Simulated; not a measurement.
# Na2WO4 (Fd-3m): V_Na, q = +1

Aim: the structure, spin and electronic states of V_Na in Na2WO4 (Fd-3m) with charge +1. The model is a cell of 56 host atoms with 1 Na taken out.

Program: an electronic-structure code. Level of theory: plane-wave PAW DFT, PBEsol; relaxation and single points of a defect supercell at fixed charge in a uniform background. Results are calculated unless marked as measured.

## (1) Set-up

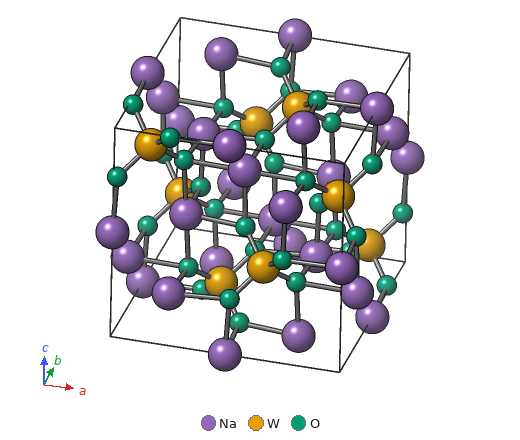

The starting structure, seen slightly off an axis (sodium purple, tungsten orange, oxygen teal). Some periodic images of atoms are drawn too.

The cell holds 55 atoms: 15 Na, 8 W and 32 O. Its edges and angles: a = 9.109 Å, b = 9.109 Å, c = 9.109 Å, α = 90.0°, β = 90.0°, γ = 90.0°. It derives from Na2WO4 (space group Fd-3m). Nearest the centre at fractional (0.875, 0.375, 0.625): O46 at 2.39 Å, O38 at 2.39 Å, O27 at 2.39 Å, O42 at 2.39 Å, O54 at 2.39 Å, O28 at 2.39 Å, Na3 at 3.22 Å, Na14 at 3.22 Å. The cell carries charge +1.

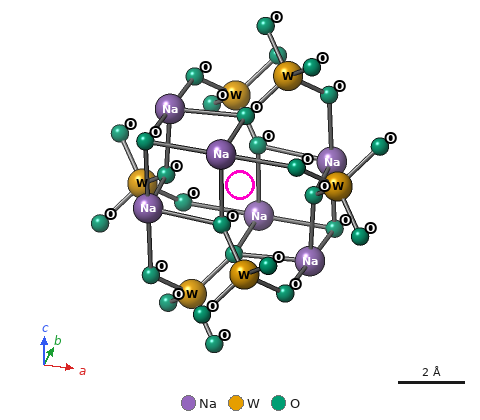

The atoms within 5 Å of the centre. A ring marks the centre wherever it is empty.

The host's dielectric constants go in as inputs: 2.87 for the electrons alone, 6.09 with the ions, from a response run on this crystal (DFPT, PBEsol) at that run's own cell.

The cell's shortest repeat is 9.1 Å.

The total moment is held at 2 μB.

## (2) Relaxation, PBEsol

Each atom starts 0.05 Å or so off its site in a random direction: a symmetric start keeps its symmetry, and would miss off-centre moves and Jahn–Teller distortions. Forces are taken at one point at (¼, ¼, ¼). The cell holds 1 electron fewer than the neutral one, with a uniform background that keeps it neutral on the whole. The moment is locked at 2 μB to get this spin state; other moments, where tried, are runs of their own.

qp1_M2.relax/input.yaml

```yaml
crystal:
  lattice:
    - [9.1091061, 0.0, 0.0]
    - [0.0, 9.1091061, 0.0]
    - [0.0, 0.0, 9.1091061]
  atoms:
    - { symbol: Na, position: [0.125, 0.375, 0.375] }
    - { symbol: Na, position: [0.125, 0.875, 0.875] }
    - { symbol: Na, position: [0.625, 0.375, 0.875] }
    - { symbol: Na, position: [0.625, 0.875, 0.375] }
    - { symbol: Na, position: [0.375, 0.125, 0.375] }
    - { symbol: Na, position: [0.375, 0.625, 0.875] }
    - { symbol: Na, position: [0.875, 0.125, 0.875] }
    - { symbol: Na, position: [0.875, 0.625, 0.375] }
    - { symbol: Na, position: [0.375, 0.375, 0.125] }
    - { symbol: Na, position: [0.375, 0.875, 0.625] }
    - { symbol: Na, position: [0.875, 0.375, 0.625] }
    - { symbol: Na, position: [0.875, 0.875, 0.125] }
    - { symbol: Na, position: [0.125, 0.125, 0.125] }
    - { symbol: Na, position: [0.125, 0.625, 0.625] }
    - { symbol: Na, position: [0.625, 0.125, 0.625] }
    - { symbol: Na, position: [0.625, 0.625, 0.125] }
    - { symbol: W, position: [0.25, 0.25, 0.75] }
    - { symbol: W, position: [0.25, 0.75, 0.25] }
    - { symbol: W, position: [0.75, 0.25, 0.25] }
    - { symbol: W, position: [0.75, 0.75, 0.75] }
    - { symbol: W, position: [0.0, 0.0, 0.5] }
    - { symbol: W, position: [0.0, 0.5, 0.0] }
    - { symbol: W, position: [0.5, 0.0, 0.0] }
    - { symbol: W, position: [0.5, 0.5, 0.5] }
    - { symbol: O, position: [0.36328797, 0.13671203, 0.63671203] }
    - { symbol: O, position: [0.36328797, 0.63671203, 0.13671203] }
    - { symbol: O, position: [0.86328797, 0.13671203, 0.13671203] }
    - { symbol: O, position: [0.86328797, 0.63671203, 0.63671203] }
    - { symbol: O, position: [0.13671203, 0.36328797, 0.63671203] }
    - { symbol: O, position: [0.13671203, 0.86328797, 0.13671203] }
    - { symbol: O, position: [0.63671203, 0.36328797, 0.13671203] }
    - { symbol: O, position: [0.63671203, 0.86328797, 0.63671203] }
    - { symbol: O, position: [0.13671203, 0.13671203, 0.86328797] }
    - { symbol: O, position: [0.13671203, 0.63671203, 0.36328797] }
    - { symbol: O, position: [0.63671203, 0.13671203, 0.36328797] }
    - { symbol: O, position: [0.63671203, 0.63671203, 0.86328797] }
    - { symbol: O, position: [0.36328797, 0.36328797, 0.86328797] }
    - { symbol: O, position: [0.36328797, 0.86328797, 0.36328797] }
    - { symbol: O, position: [0.86328797, 0.36328797, 0.36328797] }
    - { symbol: O, position: [0.86328797, 0.86328797, 0.86328797] }
    - { symbol: O, position: [0.38671203, 0.11328797, 0.11328797] }
    - { symbol: O, position: [0.38671203, 0.61328797, 0.61328797] }
    - { symbol: O, position: [0.88671203, 0.11328797, 0.61328797] }
    - { symbol: O, position: [0.88671203, 0.61328797, 0.11328797] }
    - { symbol: O, position: [0.11328797, 0.38671203, 0.11328797] }
    - { symbol: O, position: [0.11328797, 0.88671203, 0.61328797] }
    - { symbol: O, position: [0.61328797, 0.38671203, 0.61328797] }
    - { symbol: O, position: [0.61328797, 0.88671203, 0.11328797] }
    - { symbol: O, position: [0.11328797, 0.11328797, 0.38671203] }
    - { symbol: O, position: [0.11328797, 0.61328797, 0.88671203] }
    - { symbol: O, position: [0.61328797, 0.11328797, 0.88671203] }
    - { symbol: O, position: [0.61328797, 0.61328797, 0.38671203] }
    - { symbol: O, position: [0.38671203, 0.38671203, 0.38671203] }
    - { symbol: O, position: [0.38671203, 0.88671203, 0.88671203] }
    - { symbol: O, position: [0.88671203, 0.38671203, 0.88671203] }
    - { symbol: O, position: [0.88671203, 0.88671203, 0.38671203] }
  supercell: [1, 1, 1]
  defects: [{ vacancy: 10 }]
total_charge: 1
basis:
  ecutwfc: 420
  xc_grid: 2
hamiltonian:
  xc: pbesol
kpoints:
  mp_grid: { grid: [1, 1, 1], shift: [0.25, 0.25, 0.25] }
magnetization:
  spin_polarized: true
  initial_magnetization: 2
  spin_locking: { lock_magnetization: hard }
scf:
  occupations: { method: fixed }
  max_iter: 80
output:
  forces: true
  charged_corrections: { epsilon: 2.87, static_epsilon: 6.09 }
relax:
  f_tol: 0.02
  max_steps: 80
  random_displacement: { amplitude: 0.05, seed: 205 }
checkpoint:
  write: "../qp1_M2.relax.run"
  compress: false
  write_wavefunctions: true
  write_every: 100000
```

Run with:

```console
$ dft run input.yaml --threads 4 --pin off --max-ram 7536MiB --backend cpu --events-out ev --progress --plain --runs-dir out
```

Numbers of over 12 decimals in the logs are rounded to 6 here.

The log of the run:

```text
[... repeated set-up lines and file paths are left out, and long positions are rounded to six places ...]
Engine: dft, aarch64-unknown-linux-gnu
Pseudopotentials: kind: paw
Pseudopotential: Na, paw, valence charge 9, recommended cutoff 420 eV (normal), Na.paw
Pseudopotential: W, paw, valence charge 14, recommended cutoff 420 eV (normal), W.paw
Pseudopotential: O, paw, valence charge 6, recommended cutoff 420 eV (normal), O.paw
Functional definition: PBEsol
  exchange = pbesol_x
  correlation = pbesol_c
Crystal: 55 atoms, lattice volume = 755.835 Å³
Basis set: ecut = 420 eV, 14771 PW (Γ), exchange–correlation on 128×128×128 points (8 copies of the dense FFT grid, shifted against one another)
Bands: 275, of which v1, the nominal top of the filled ones, is band 219 counted from 1 (218 counted from 0)
Symmetry: 1 space group operations
k-points: 1
Non-local potential: Na, projectors of the file, l = 0: 3, l = 1: 2, l = 2: 1
Non-local potential: W, projectors of the file, l = 0: 3, l = 1: 2, l = 2: 2, l = 3: 1
Non-local potential: O, projectors of the file, l = 0: 2, l = 1: 2, l = 2: 1
PAW form: soft (Blöchl's): semilocal exchange-correlation on the pseudo side does not see the compensation charge
PAW frozen core: Na, regenerated for the run's functional, and the local potential with it (the file was generated under x = pbe(κ = 0.804, μ = 0.219515), c = pbe(β = 0.066725))
PAW frozen core: W, regenerated for the run's functional, and the local potential with it (the file was generated under x = pbe(κ = 0.804, μ = 0.219515), c = pbe(β = 0.066725))
PAW frozen core: O, regenerated for the run's functional, and the local potential with it (the file was generated under x = pbe(κ = 0.804, μ = 0.219515), c = pbe(β = 0.066725))
PAW one-centre angular grid: Na, 110 points (default); XC on 64 Gauss nodes
PAW one-centre angular grid: W, 590 points (default); XC on 64 Gauss nodes
PAW one-centre angular grid: O, 110 points (default); XC on 64 Gauss nodes
Initial density: superposition of atomic densities (chi_scale 0.1, normalization cell, long waves kept (reshape's long-wave potential 0.44 eV rms))
Starting moments: Σ|m| = 2 μB on 55 of 55 sites
Initial wavefunctions: pseudopotential atomic-orbital guess
Functional: x = pbesol(κ = 0.804, μ = 0.123457), c = pbesol(β = 0.046)
SCF iter   1: F=—  HF=-122229.461116 eV  |F-HF|=—  |Δ(HF+E_count)|=         —  Δρ=6.31e-2 (↑5.65e-2 ↓6.31e-2)  dr2=1.82e2  dr2_m=1.02e0  M=2.000 μB ∫|m|=2.124 μB  β_m=0.30  ethr=3.10e-3  ⟨swp⟩=5.0  Hψ=1614  notcnv=0  defer=102
preconditioner: auto → Resta (q_TF=auto, 2.491 Å⁻¹)  ε∞=3.8  [insulator: Δε(μ)=0.140 eV  Ē_g=12.948 eV  n_scr=202 (ndim 8)  ℏωp=21.5 eV  f_vac=0.008  ε∞_Penn≈3.8]
spin=Collinear: Resta preconditioning applied to the charge; magnetization (m = ρ↑ − ρ↓) channel mixes plain (no charge-response kernel on spin).
SCF iter   2: F=—  HF=-122193.112285 eV  |F-HF|=—  |Δ(HF+E_count)|=    3.63e1  Δρ=3.87e-2 (↑3.09e-2 ↓3.87e-2)  dr2=5.63e1  dr2_m=6.84e-1  M=2.000 μB ∫|m|=2.162 μB  β_m=0.42  ethr=3.10e-3  ⟨swp⟩=2.5  Hψ=944  notcnv=0  defer=105
SCF iter   3: F=—  HF=-122181.830657 eV  |F-HF|=—  |Δ(HF+E_count)|=    1.13e1  Δρ=4.37e-2 (↑1.94e-2 ↓4.37e-2)  dr2=3.92e1  dr2_m=1.66e0  M=2.000 μB ∫|m|=2.357 μB  β_m=0.38  ethr=3.10e-3  ⟨swp⟩=3.0  Hψ=954  notcnv=0  defer=102
SCF iter   4: F=—  HF=-122178.015557 eV  |F-HF|=—  |Δ(HF+E_count)|=    3.82e0  Δρ=3.18e-2 (↑1.16e-2 ↓3.18e-2)  dr2=1.89e1  dr2_m=1.20e0  M=2.000 μB ∫|m|=2.336 μB  β_m=0.39  ethr=3.10e-3  ⟨swp⟩=3.0  Hψ=784  notcnv=0  defer=106
SCF iter   5: F=—  HF=-122176.317686 eV  |F-HF|=—  |Δ(HF+E_count)|=    1.70e0  Δρ=1.93e-2 (↑9.36e-3 ↓1.93e-2)  dr2=6.92e0  dr2_m=3.88e-1  M=2.000 μB ∫|m|=2.301 μB  β_m=0.39  ethr=3.10e-3  ⟨swp⟩=2.0  Hψ=849  notcnv=0  defer=106
SCF iter   6: F=—  HF=-122175.437786 eV  |F-HF|=—  |Δ(HF+E_count)|=   8.80e-1  Δρ=1.67e-2 (↑6.85e-3 ↓1.67e-2)  dr2=4.65e0  dr2_m=2.94e-1  M=2.000 μB ∫|m|=2.328 μB  β_m=0.35  ethr=1.58e-3  ⟨swp⟩=3.0  Hψ=988  notcnv=0  defer=103
SCF iter   7: F=—  HF=-122175.070683 eV  |F-HF|=—  |Δ(HF+E_count)|=   3.67e-1  Δρ=1.50e-2 (↑4.02e-3 ↓1.50e-2)  dr2=3.59e0  dr2_m=3.15e-1  M=2.000 μB ∫|m|=2.368 μB  β_m=0.34  ethr=1.06e-3  ⟨swp⟩=2.0  Hψ=647  notcnv=0  defer=107
SCF iter   8: F=—  HF=-122174.952449 eV  |F-HF|=—  |Δ(HF+E_count)|=   1.18e-1  Δρ=1.13e-2 (↑2.87e-3 ↓1.13e-2)  dr2=1.67e0  dr2_m=2.06e-1  M=2.000 μB ∫|m|=2.377 μB  β_m=0.33  ethr=8.21e-4  ⟨swp⟩=2.5  Hψ=516  notcnv=0  defer=106
SCF iter   9: F=—  HF=-122174.959450 eV  |F-HF|=—  |Δ(HF+E_count)|=   7.00e-3  Δρ=1.22e-2 (↑2.36e-3 ↓1.22e-2)  dr2=1.57e0  dr2_m=2.26e-1  M=2.000 μB ∫|m|=2.386 μB  β_m=0.31  ethr=3.80e-4  ⟨swp⟩=2.0  Hψ=526  notcnv=0  defer=106
SCF iter  10: F=—  HF=-122174.873096 eV  |F-HF|=—  |Δ(HF+E_count)|=   8.64e-2  Δρ=5.86e-3 (↑1.47e-3 ↓5.86e-3)  dr2=3.32e-1  dr2_m=5.72e-2  M=2.000 μB ∫|m|=2.378 μB  β_m=0.42  ethr=3.59e-4  ⟨swp⟩=2.0  Hψ=454  notcnv=0  defer=108
SCF iter  11: F=—  HF=-122174.874670 eV  |F-HF|=—  |Δ(HF+E_count)|=   1.57e-3  Δρ=4.62e-3 (↑1.20e-3 ↓4.62e-3)  dr2=2.39e-1  dr2_m=3.52e-2  M=2.000 μB ∫|m|=2.386 μB  β_m=0.38  ethr=7.58e-5  ⟨swp⟩=2.5  Hψ=625  notcnv=0  defer=108
SCF iter  12: F=—  HF=-122174.870606 eV  |F-HF|=—  |Δ(HF+E_count)|=   4.06e-3  Δρ=3.18e-3 (↑6.02e-4 ↓3.18e-3)  dr2=1.16e-1  dr2_m=1.63e-2  M=2.000 μB ∫|m|=2.392 μB  β_m=0.35  ethr=5.45e-5  ⟨swp⟩=2.5  Hψ=493  notcnv=0  defer=108
SCF iter  13: F=—  HF=-122174.873420 eV  |F-HF|=—  |Δ(HF+E_count)|=   2.81e-3  Δρ=3.25e-3 (↑5.69e-4 ↓3.25e-3)  dr2=1.21e-1  dr2_m=1.59e-2  M=2.000 μB ∫|m|=2.394 μB  β_m=0.27  ethr=2.65e-5  ⟨swp⟩=2.5  Hψ=472  notcnv=0  defer=108
SCF iter  14: F=—  HF=-122174.870156 eV  |F-HF|=—  |Δ(HF+E_count)|=   3.26e-3  Δρ=8.92e-4 (↑3.24e-4 ↓8.92e-4)  dr2=8.05e-3  dr2_m=1.59e-3  M=2.000 μB ∫|m|=2.396 μB  β_m=0.29  ethr=2.65e-5  ⟨swp⟩=2.0  Hψ=519  notcnv=0  defer=108
SCF iter  15: F=—  HF=-122174.872508 eV  |F-HF|=—  |Δ(HF+E_count)|=   2.35e-3  Δρ=8.36e-4 (↑2.40e-4 ↓8.36e-4)  dr2=7.87e-3  dr2_m=1.22e-3  M=2.000 μB ∫|m|=2.398 μB  β_m=0.26  ethr=1.84e-6  ⟨swp⟩=1.5  Hψ=575  notcnv=0  defer=108
SCF iter  16: F=—  HF=-122174.872534 eV  |F-HF|=—  |Δ(HF+E_count)|=   2.54e-5  Δρ=4.29e-4 (↑1.51e-4 ↓4.29e-4)  dr2=2.11e-3  dr2_m=2.78e-4  M=2.000 μB ∫|m|=2.400 μB  β_m=0.24  ethr=1.80e-6  ⟨swp⟩=1.0  Hψ=450  notcnv=0  defer=108
SCF iter  17: F=—  HF=-122174.872573 eV  |F-HF|=—  |Δ(HF+E_count)|=   3.89e-5  Δρ=2.33e-4 (↑1.10e-4 ↓2.33e-4)  dr2=5.42e-4  dr2_m=1.23e-4  M=2.000 μB ∫|m|=2.401 μB  β_m=0.27  ethr=4.81e-7  ⟨swp⟩=1.0  Hψ=450  notcnv=0  defer=108
[...]
SCF iter   8: F=—  HF=-122176.342960 eV  |F-HF|=—  |Δ(HF+E_count)|=   3.74e-8  Δρ=1.39e-5 (↑7.96e-6 ↓1.39e-5)  dr2=1.76e-6  dr2_m=4.11e-7  M=2.000 μB ∫|m|=2.406 μB  β_m=0.34  ethr=7.93e-10  ⟨swp⟩=1.0  Hψ=462  notcnv=0  defer=88
SCF iter   9: F=—  HF=-122176.342960 eV  |F-HF|=—  |Δ(HF+E_count)|=   2.84e-7  Δρ=1.24e-5 (↑3.38e-6 ↓1.24e-5)  dr2=1.59e-6  dr2_m=2.57e-7  M=2.000 μB ∫|m|=2.406 μB  β_m=0.28  ethr=4.01e-10  ⟨swp⟩=2.5  Hψ=718  notcnv=0  defer=88
SCF iter  10: F=—  HF=-122176.342960 eV  |F-HF|=—  |Δ(HF+E_count)|=   7.31e-9  Δρ=6.34e-6 (↑2.47e-6 ↓6.34e-6)  dr2=5.32e-7  dr2_m=5.70e-8  M=2.000 μB ∫|m|=2.406 μB  β_m=0.25  ethr=3.64e-10  ⟨swp⟩=1.5  Hψ=464  notcnv=0  defer=88
SCF iter  11: F=—  HF=-122176.342960 eV  |F-HF|=—  |Δ(HF+E_count)|=  3.93e-10  Δρ=3.07e-6 (↑1.73e-6 ↓3.07e-6)  dr2=1.07e-7  dr2_m=1.90e-8  M=2.000 μB ∫|m|=2.406 μB  β_m=0.27  ethr=1.22e-10  ⟨swp⟩=1.0  Hψ=462  notcnv=0  defer=88
iter 12 did not close the SCF: its close was put off for a magnetic moment that had not settled (scf_convergence_deferred on its scf_iter line)
SCF iter  12: F=-122176.342960 eV  HF=-122176.342960 eV  |F-HF|=3.42e-8  |Δ(HF+E_count)|=   1.78e-8  Δρ=2.31e-6 (↑9.70e-7 ↓2.31e-6)  dr2=6.12e-8  dr2_m=9.48e-9  M=2.000 μB ∫|m|=2.406 μB  β_m=0.27  ethr=2.28e-11  ⟨swp⟩=2.5  Hψ=1055  notcnv=0
iter 13 did not close the SCF: its close was put off for a magnetic moment that had not settled (scf_convergence_deferred on its scf_iter line)
SCF iter  13: F=-122176.342960 eV  HF=-122176.342960 eV  |F-HF|=1.66e-8  |Δ(HF+E_count)|=   3.74e-9  Δρ=1.56e-6 (↑6.73e-7 ↓1.56e-6)  dr2=3.07e-8  dr2_m=4.31e-9  M=2.000 μB ∫|m|=2.406 μB  β_m=0.24  ethr=1.40e-11  ⟨swp⟩=1.0  Hψ=1020  notcnv=0
iter 14 did not close the SCF: its close was put off for a magnetic moment that had not settled (scf_convergence_deferred on its scf_iter line)
SCF iter  14: F=-122176.342960 eV  HF=-122176.342960 eV  |F-HF|=3.84e-9  |Δ(HF+E_count)|=   2.20e-9  Δρ=9.16e-7 (↑4.61e-7 ↓9.16e-7)  dr2=1.05e-8  dr2_m=1.60e-9  M=2.000 μB ∫|m|=2.406 μB  β_m=0.28  ethr=7.01e-12  ⟨swp⟩=1.0  Hψ=1020  notcnv=0
iter 15 did not close the SCF: its close was put off for a magnetic moment that had not settled (scf_convergence_deferred on its scf_iter line)
SCF iter  15: F=-122176.342960 eV  HF=-122176.342960 eV  |F-HF|=3.83e-9  |Δ(HF+E_count)|=   1.95e-9  Δρ=7.20e-7 (↑2.67e-7 ↓7.20e-7)  dr2=6.66e-9  dr2_m=8.46e-10  M=2.000 μB ∫|m|=2.406 μB  β_m=0.27  ethr=2.41e-12  ⟨swp⟩=1.0  Hψ=1020  notcnv=0
SCF iter  16: F=-122176.342960 eV  HF=-122176.342960 eV  |F-HF|=6.26e-10  |Δ(HF+E_count)|=  4.80e-10  Δρ=4.05e-7 (↑1.89e-7 ↓4.05e-7)  dr2=1.95e-9  dr2_m=2.69e-10  M=2.000 μB ∫|m|=2.406 μB  ethr=1.52e-12  ⟨swp⟩=1.0  Hψ=1020  notcnv=0
SCF 6 converged in 16 iterations: F = -122176.342960 eV  dr2 = 1.95e-9
relax step   6: F+E_penalty+E_count = -122176.34295984 eV  Δ(F+E_penalty+E_count) = -1.105e-4 eV  max|allowed force component| = 7.449e-3 eV/Å  Δτ_max = 0.0025 Å  (16 SCF iters, accepted)
NSCF: frozen V_eff on 1 k-points
the band table was solved once a step of the walk had ended and its energy, with any forces and stress, was formed, with the checks that follow a solve (2201 applications of the Hamiltonian). They found nothing against the state; [...]
SCF converged after 16 iterations
Stability checked in part: among states of this total moment the steps that led to this state did not find it unstable. No probe was made; neither looks for a lower state of another moment (fixed_total_moment; see scf.lower_state_search)
Magnetization: 2.0000 μB (220.0000 up, 218.0000 down)
Absolute magnetization: 2.4075 μB (∫|ρ↑−ρ↓|, with the PAW one-centre terms)
Spin contamination: 0.0041 ħ² per cell (⟨S²⟩ above its minimum at these occupations)
Per-site moments (μB) at R_I (Å): [(0.0001139, 0.960770), (0.000162039, 0.981858), (0.000111807, 0.960616), [... 52 left out ...]
Free energy (F): -122176.342960 eV
Harris-Foulkes:  -122176.342960 eV  (|F-HF|=6.26e-10)
Internal energy: -122176.342960 eV  (E = F + TS)
E sigma→0 (E₀):  -122176.342960 eV
Fermi energy:    4.037208 (↑ 3.967838, ↓ 4.037208) eV
--- Per-component energies (eV) ---
  E_band       = -5745.053786
  E_kinetic    = 10951.930023
  E_local      = -40119.664875  (includes V_loc(G=0)·N_el)
  E_nonlocal   = 3305.128752
  E_hartree    = 14223.891780
  E_xc         = -4998.565365
  E_vxc        = -5602.299110  (∫ρ·V_xc dr)
  E_paw        = -76154.791120  (= ΣΔE_a)
  E_vpaw       = -2728.010748  (= ΣTr[D̂ρ^β])
  E_aug_tail   = 0.078526  (compensation charges beyond the density's cutoff)
  E_ewald      = -29388.074637
  E_core_change = 3.723957  (= ΣΔE_core)
  E_smearing   = -0.000000  (= −TS)
  E_closure    = 0.000000  (closes the sum)
  E_deformation_potential = 13.931421  (in the stress; not in F)
  Σ components = -122176.342960   (vs F -122176.342960, Δ=0.00e0)
--- Forces (eV/Å), atoms counted from 1 ---
  atom   1  Na     0.00029179    -0.00048752     0.00014859
  atom   2  Na    -0.00016627     0.00014379     0.00018856
  atom   3  Na    -0.00195352    -0.00190000     0.00045756
  [... 3 atoms left out ...]
  atom   7  Na    -0.00083907    -0.00018069    -0.00064675
  atom   8  Na    -0.00041003     0.00000216    -0.00089890
  [... 5 atoms left out ...]
  atom  14  Na     0.00040021     0.00123621     0.00028716
  [... 12 atoms left out ...]
  atom  27  O     -0.00067901     0.00010724     0.00011185
  atom  28  O     -0.00044375    -0.00069571     0.00013105
  [... 9 atoms left out ...]
  atom  38  O     -0.00482165    -0.00498717    -0.00521251
  [... 3 atoms left out ...]
  atom  42  O      0.00489105    -0.00478737    -0.00448116
  [... 3 atoms left out ...]
  atom  46  O     -0.00296403     0.00392897    -0.00399575
  [... 7 atoms left out ...]
  atom  54  O     -0.00217763    -0.00193824    -0.00231832
  [... 1 atom left out ...]
  max |Σ_I F_I| component: 4.04e-5 eV/Å
--- Charged-cell corrections in eV (Makov–Payne, q = +1.000 e, ε = 6.090) ---
  F (periodic)     = -122176.342960  (uncorrected; the corrections below are reported, never added to it)
  E_corr1          = +0.368242  (monopole, q²α_M/2εL)
  F Makov-Payne    = -122175.974718  (F + E_corr1; no measured alignment; for a localised charge, not one spread in a band: unchecked)
  no potential alignment in this run, which stands beside a crystal: run the host's input off dft write-host-input, and read the two finished runs by dft place-levels (neither reads a slab, a wire or a sheet, whose cell leaves a vacuum)
--- Band table (eV) ---
  k-point 0 ↑: bands = ["-68.7714", "-68.7708", "-68.7641", "-68.7640", [... 267 left out ...] "14.1416", "14.3113", "14.3529", "14.4363"]
  k-point 0 ↓: bands = ["-68.7790", "-68.7785", "-68.7745", "-68.7744", [... 267 left out ...] "14.1523", "14.3257", "14.3740", "14.4556"]
--- Relaxed structure (6 steps of the walk, 6 accepted, 0 SCFs on fresh bases) ---
  F+E_penalty+E_count = -122176.34295984 eV   max|allowed force component| = 7.449e-3 eV/Å
  atoms:
    - { symbol: Na, position: [0.115311, 0.369730, 0.384013] }
    - { symbol: Na, position: [0.124008, 0.873826, 0.873670] }
    - { symbol: Na, position: [0.634964, 0.379659, 0.865136] }
    [... 3 atoms left out ...]
    - { symbol: Na, position: [0.880043, 0.134397, 0.865267] }
    - { symbol: Na, position: [0.870099, 0.614943, 0.384048] }
    [... 5 atoms left out ...]
    - { symbol: Na, position: [0.636106, 0.135652, 0.619369] }
    [... 12 atoms left out ...]
    - { symbol: O, position: [0.859482, 0.648351, 0.637275] }
    - { symbol: O, position: [0.148844, 0.359033, 0.637272] }
    [... 9 atoms left out ...]
    - { symbol: O, position: [0.861617, 0.361266, 0.349372] }
    [... 3 atoms left out ...]
    - { symbol: O, position: [0.890529, 0.100937, 0.612004] }
    [... 3 atoms left out ...]
    - { symbol: O, position: [0.601276, 0.390110, 0.611928] }
    [... 7 atoms left out ...]
    - { symbol: O, position: [0.888540, 0.388016, 0.899949] }
    [... 1 atom left out ...]
```

It took 4.1 min on 4 threads of Arm Neoverse V1, shared host; peak memory 2.4 GiB; 16 min of CPU time.

(Continued in part 2 of 2.)

[Logs are printed without paths, hosts, clocks, repeated set-up lines and the standing remarks that a program may print on its own settings, such as how far it seeks lower states.]

[Hosts, paths, dates, database ids (printed as entryN), source tags and the programs' standing remarks are cut or masked in the printed files.]

[A defect's name tells the site on which it was built; relaxed atoms can leave that site.]

[For some hosts the program warned that the k-mesh of the response run may be too coarse for force constants and the static dielectric constant; such warnings are not shown here.]
